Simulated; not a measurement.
# Single-point calculation, with input and output: CH5Al

The run: single-point calculation of CH5Al. Method and program: RKS SPW92 (LDA)/def2-TZVPP.

The geometry comes from this level: PBE0-D4/def2-TZVP.

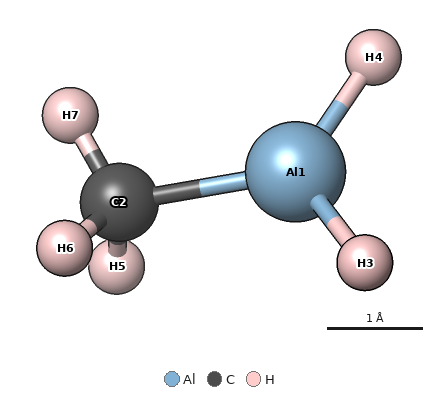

**Figure 1.** The structure as given in the input (ball-and-stick view, seen at a tilt; atoms are numbered from 1 in the order of the input). Sticks mark near contacts.

### Summary

- outcome: converged
- total energy: −7675.5715 eV
- SCF solution under orbital rotations: stable
- hardware: 4 threads of Arm Neoverse V1, 23 GiB of memory available, shared host
- peak memory: 0.45 GiB

### The input
```yaml
crystal:
  periodic: [false, false, false]
  atoms:
    - {symbol: Al, position_ang: [-1.165507, -0.192825, -0.256456]}
    - {symbol: C, position_ang: [0.059928, -1.053837, 0.992725]}
    - {symbol: H, position_ang: [-1.322709, -0.737894, -1.742222]}
    - {symbol: H, position_ang: [-2.048214, 1.048714, 0.200400]}
    - {symbol: H, position_ang: [-0.465556, -1.854334, 1.528419]}
    - {symbol: H, position_ang: [0.911523, -1.519582, 0.490010]}
    - {symbol: H, position_ang: [0.437773, -0.363945, 1.751731]}
basis:
  gaussian: {orbitals: def2-TZVPP}
hamiltonian: {xc: lda}
```

Command:
```bash
dft run in.yaml --threads 4 --pin off --events-out ev --progress --plain --max-ram 9574MiB
```

### Log
```
Functional definition: SPW92
  name "SPW92"
  cite "Dirac, Proc. Camb. Phil. Soc. 26, 376 (1930) doi:10.1017/S0305004100016108"
  cite "Slater, Phys. Rev. 81, 385 (1951) doi:10.1103/PhysRev.81.385"
  cite "Perdew & Wang, Phys. Rev. B 45, 13244 (1992) doi:10.1103/PhysRevB.45.13244"
  exchange = slater_x
  correlation = pw_c
744 factors; their error is unknown
mean field evaluation 1: about -7665.0013 eV, gradient 6.8e1 eV
mean field evaluation 2: about -7645.5278 eV, gradient 9.4e1 eV
mean field evaluation 4: about -7675.5414 eV, gradient 3.2e0 eV
mean field evaluation 8: about -7675.5822 eV, gradient 2.3e-2 eV
mean field evaluation 16: about -7675.5715 eV, gradient 2.9e-5 eV
mean field -7675.57145221 eV, -282.0720481794 hartree, gradient 2.9e-5 eV, S^2 0.000000; 0 other end points of the search recorded, 0 dependent functions left out
reference -7675.57149183 eV, -282.0720496354 hartree; 12, 12 occupied and 131, 131 virtual orbitals, 744 factors
Total energy: -7675.57149183 eV, -282.0720496354 hartree
```

Time and hardware: the run behind this (7 atoms in its input) needed 0.4 s on 4 threads of Arm Neoverse V1. The machine was shared with other jobs. The program was a development build.
